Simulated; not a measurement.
Run report: CsH, field-gradient calculation

CsH (R-3m, 2 atoms in the cell), computed with DFT, PBE, all-electron PAW with datasets made for the crystal, scalar-relativistic, no spin polarisation.

The structure derives from an entry of the Crystallography Open Database. It belongs to a series of runs on one base structure; here: equal xy, yz and zx shear strains of +2 %, crystal datasets. Figures and captions count atoms from 1; the log counts them from 0 in places.

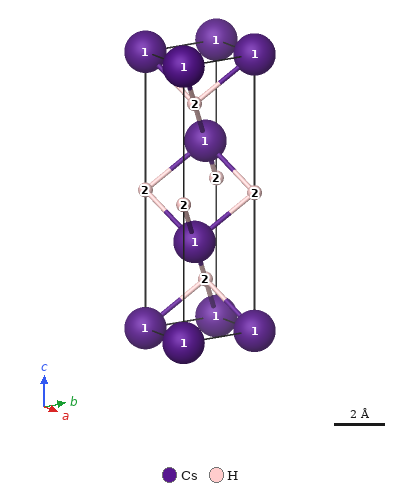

**Figure 1.** The structure as given in the input (ball-and-stick view of the cell 3 times as large as that of the calculation, set on its symmetry axes, seen slightly off an axis; atoms are numbered from 1 in the order of the input). An atom can appear more than once, as a periodic image.

Input file:
```yaml
crystal:
  lattice:
    - [0.06376, 3.21988, 3.21988]
    - [3.21988, 0.06376, 3.21988]
    - [3.21988, 3.21988, 0.06376]
  atoms:
    - { symbol: Cs, position: [0.0, 0.0, 0.0] }
    - { symbol: H, position: [0.5, 0.5, 0.5] }
kpoints:
  mp_grid: { grid: [8, 8, 8] }
scf:
  occupations: { method: fermi_dirac, width: 0.03 }
hamiltonian:
  xc: pbe
  pseudopotentials: { kind: all_electron, datasets: crystal }
output:
  forces: true
  stress: true
  eigenvalues: true
  efg: { contact_densities: true }
```

Command:
```bash
dft run input.yaml --threads 1 --pin off --max-ram 2048MiB --backend cpu --events-out ev --progress --plain --runs-dir out
```

The program's output:
```
hamiltonian.pseudopotentials.datasets: crystal makes datasets for this crystal and solves the spheres of its atoms anew in each pass: cutoff 180.0 eV, the density's 720.0 eV; recipe 0c5fcdc877c0.33, for an error of 0.50 meV an atom under PBE, 1.0 meV for the cell; an energy difference from a run of another recipe may be off by several times the error for the cell, under r2SCAN by more, where some 0.1 meV an atom stays at smaller errors; H in spheres of 1.376 Å, 1 of its electrons in bands; Cs in spheres of 1.376 Å, 9 of its electrons in bands
Cs: output.efg is read without spin–orbit coupling, which moves field gradients at and beside such atoms by some per cent and up to a factor of two; PAW files take it under magnetization.noncollinear and magnetization.spin_orbit
Engine: dft, aarch64-unknown-linux-gnu
Pseudopotentials: kind: all_electron
Pseudopotential: Cs, paw, valence charge 9, recommended cutoff 180 eV (normal), crystal/all_electron/pbe/scalar/gaussian/Cs, Koelling and Harmon's equation, gaussian nucleus
Pseudopotential: H, paw, valence charge 1, recommended cutoff 180 eV (normal), crystal/all_electron/pbe/scalar/gaussian/H, Koelling and Harmon's equation, gaussian nucleus
Functional definition: PBE
  parameter kappa = 0.804
  parameter beta = 0.06672455060314922
  exchange = pbe_x(kappa = kappa, mu = beta*pi^2/3)
  correlation = pbe_c(beta = beta)
Crystal: 2 atoms, lattice volume = 64.782 Å³
Basis set: ecut = 180 eV, 333 PW (Γ), exchange–correlation on 40×40×40 points (8 copies of the dense FFT grid, shifted against one another)
Bands: 9, of which v1, the nominal top of the filled ones, is band 5 counted from 1 (4 counted from 0)
Symmetry: 12 space group operations
Space group: R-3m (ITA 166), of the structure as read, at distance tolerance 4.0e-5 Å
k-points: 65 of 512
Non-local potential: Cs, projectors of the file, l = 0: 3, l = 1: 2, l = 2: 2, l = 3: 2
Non-local potential: H, projectors of the file, l = 0: 2, l = 1: 1
PAW form: soft (Blöchl's): semilocal exchange-correlation on the pseudo side does not see the compensation charge
PAW one-centre angular grid: Cs, 194 points (default); XC on its mesh's 1853 points in the sphere
PAW one-centre angular grid: H, 110 points (default); XC on its mesh's 2265 points in the sphere
Initial density: superposition of atomic densities (neutral atoms: chi_scale 0, normalization atom)
Initial wavefunctions: pseudopotential atomic-orbital guess
Functional: x = pbe(κ = 0.804, μ = 0.2195149727645171), c = pbe(β = 0.06672455060314922)
iter 1 solved again at ethr=2.27e-2 eV; its pass at ethr=1.00e-1 eV (dr2=2.27e0 eV) is discarded
SCF iter   1: F=—  HF=-211902.641367 eV  |F-HF|=—  |Δ(HF+E_count)|=         —  Δρ=4.29e-2  dr2=2.29e0  ethr=2.27e-2  ⟨swp⟩=2.4  Hψ=3959  notcnv=0
preconditioner: auto → none  [insulator: Δε(μ)=4.093 eV  Ē_g=11.302 eV  σ=0.030 eV  W_gap=1.00  n_scr=14 (ndim 8)  ℏωp=13.0 eV  f_vac=0.000  D(μ)=0.00/eV (n_scr^D=0)  ε∞_Penn≈2.3]
iter 2 solved again at ethr=6.23e-4 eV; its pass at ethr=2.27e-2 eV (dr2=6.23e-2 eV) is discarded
SCF iter   2: F=—  HF=-211901.725384 eV  |F-HF|=—  |Δ(HF+E_count)|=   9.16e-1  Δρ=6.49e-3  dr2=6.19e-2  ethr=6.23e-4  ⟨swp⟩=4.7  Hψ=3676  notcnv=0  defer=74
SCF iter   3: F=—  HF=-211901.735256 eV  |F-HF|=—  |Δ(HF+E_count)|=   9.87e-3  Δρ=2.89e-3  dr2=5.66e-3  ethr=6.19e-4  ⟨swp⟩=4.0  Hψ=1521  notcnv=0  defer=42
SCF iter   4: F=—  HF=-211901.742298 eV  |F-HF|=—  |Δ(HF+E_count)|=   7.04e-3  Δρ=3.06e-4  dr2=1.25e-4  ethr=5.66e-5  ⟨swp⟩=5.0  Hψ=1808  notcnv=0  defer=42
SCF iter   5: F=—  HF=-211901.742772 eV  |F-HF|=—  |Δ(HF+E_count)|=   4.73e-4  Δρ=9.58e-5  dr2=2.94e-6  ethr=1.25e-6  ⟨swp⟩=4.0  Hψ=2133  notcnv=0  defer=15
SCF iter   6: F=—  HF=-211901.742782 eV  |F-HF|=—  |Δ(HF+E_count)|=   1.02e-5  Δρ=2.29e-5  dr2=1.54e-7  ethr=2.94e-8  ⟨swp⟩=4.2  Hψ=1296  notcnv=0  defer=10
SCF iter   7: F=-211901.742782 eV  HF=-211901.742782 eV  |F-HF|=1.72e-9  |Δ(HF+E_count)|=   1.43e-7  Δρ=2.96e-6  dr2=1.20e-8  ethr=1.54e-9  ⟨swp⟩=3.6  Hψ=1176  notcnv=0  defer=6
SCF 1 converged in 7 iterations: F = -211901.742784 eV  dr2 = 1.20e-8
  Residual-converged pass: ⟨swp⟩=5.5  Hψ=1883  notcnv=0  max |occ|·‖R‖ = 5.2e-6 eV (tolerance 5.3e-6 eV)  dr2=1.31e-8  dr2_onsite=3.51e-9  max |Δocc| = 3.4e-22
  greatest PAW one-centre occupation: 0.920 electrons in one spin orbital (limit 2), on the Cs atom at site 0 (counted from 0), in its partial waves of l = 0
SCF converged after 7 iterations
Free energy (F): -211901.742784 eV
Harris-Foulkes:  -211901.742784 eV  (|F-HF|=1.72e-9)
Internal energy: -211901.742784 eV  (E = F + TS)
E sigma→0 (E₀):  -211901.742784 eV
Past the cutoff: the bands carry plane waves up to 1.75 times it, of which those up to 1.5 times it add -0.000105 eV an atom, each by itself; the spheres take 0.000046 eV an atom off the energy for waves past 1.75 times it
By the cutoff:   a pressure is off by up to 0.004 GPa (1.2 times the spheres' own share and the shells' term, over an atom's volume, and 0.004 GPa: a bound that held against runs at twice the plane waves)
Past the cutoffs: a stress includes 0.0003 GPa for waves and charges beyond them, in addition to the slope of what the spheres take
In the spheres:  the bands' charges fall short by 1.7e-6 e at most (sound up to 1e-3)
Fermi energy:    6.377931 eV
--- Per-component energies (eV) ---
  E_band       = -41.134132
  E_kinetic    = 173.635808
  E_local      = -233.192876  (includes V_loc(G=0)·N_el)
  E_nonlocal   = -17.745944
  E_hartree    = 89.359818
  E_xc         = -129.725009
  E_vxc        = -159.767135  (∫ρ·V_xc dr)
  E_paw        = -212209.523715  (= ΣΔE_a)
  E_vpaw       = -854.927081  (= ΣTr[D̂ρ^β])
  E_ewald      = -446.694792
  E_smearing   = -0.000000  (= −TS)
  E_closure    = 872.143925  (closes the sum)
  Σ components = -211901.742784   (vs F -211901.742784, Δ=0.00e0)
  The terms above E_closure are by the made datasets' own strengths, without shells solved beside the bands.
--- Forces (eV/Å), atoms counted from 1 ---
  atom   1  Cs    -0.00000000    -0.00000000     0.00000000
  atom   2  H      0.00000000    -0.00000000    -0.00000000
  max |Σ_I F_I| component: 1.31e-30 eV/Å
--- Stress (GPa, compression-positive) ---
        0.262023      -0.121192      -0.121192
       -0.121192       0.262023      -0.121192
       -0.121192      -0.121192       0.262023
  P = ⅓ Tr σ = 0.2620 GPa (2.620 kbar)
--- PAW observables at the nuclei: V_zz in 10²¹ V/m², potentials from the cell's mean, atoms counted from 1 ---
  atom   1  Cs V_zz =    -1.396185   η = 0.0000   by run symmetry: allowed
            electrostatic potential = -9371.664945 V   contact ρ = 1900314.615994 e/Å³
  atom   2  H  V_zz =    +0.003641   η = 0.0000   by run symmetry: allowed
            electrostatic potential = -42.073736 V   contact ρ = 2.576166 e/Å³
--- Band table (eV; the first three rows and the last of 65) ---
  k-point 0: bands = ["-16.2022", "-2.6803", "-2.6599", "-2.6599", "3.5240", "10.2625", "10.5356"]
  k-point 1: bands = ["-16.1906", "-2.8035", "-2.6909", "-2.6761", "3.7597", "10.0000", "10.3922"]
  k-point 2: bands = ["-16.1623", "-3.1159", "-2.7213", "-2.7145", "4.3235", "8.8943", "10.3420"]
  k-point 64: bands = ["-16.1337", "-3.4686", "-2.7384", "-2.7384", "5.1979", "7.5260", "10.0870"]
```

Summary:

| quantity | value |
| --- | --- |
| outcome | converged |
| space group (tolerance 0.01 Å) | R-3m (166) |
| electrons in bands (core shells apart) | 10 |
| free energy | −211901.7428 eV |
| Fermi energy | 6.378 eV |
| gap on the k-point mesh | 2.31 eV |
| pressure | 0.26 GPa |
| field gradient V_zz (10²¹ V/m²) | Cs −1.40, H 0.0036 |
| largest force (length of the vector) | under 0.001 eV/Å |
| hardware | 1 thread of Arm Neoverse V1, 24 GiB of memory available, shared host |
| wall time | 6 s |
| peak memory | 0.41 GiB |

Warnings of the run: the field gradients leave out spin–orbit coupling.
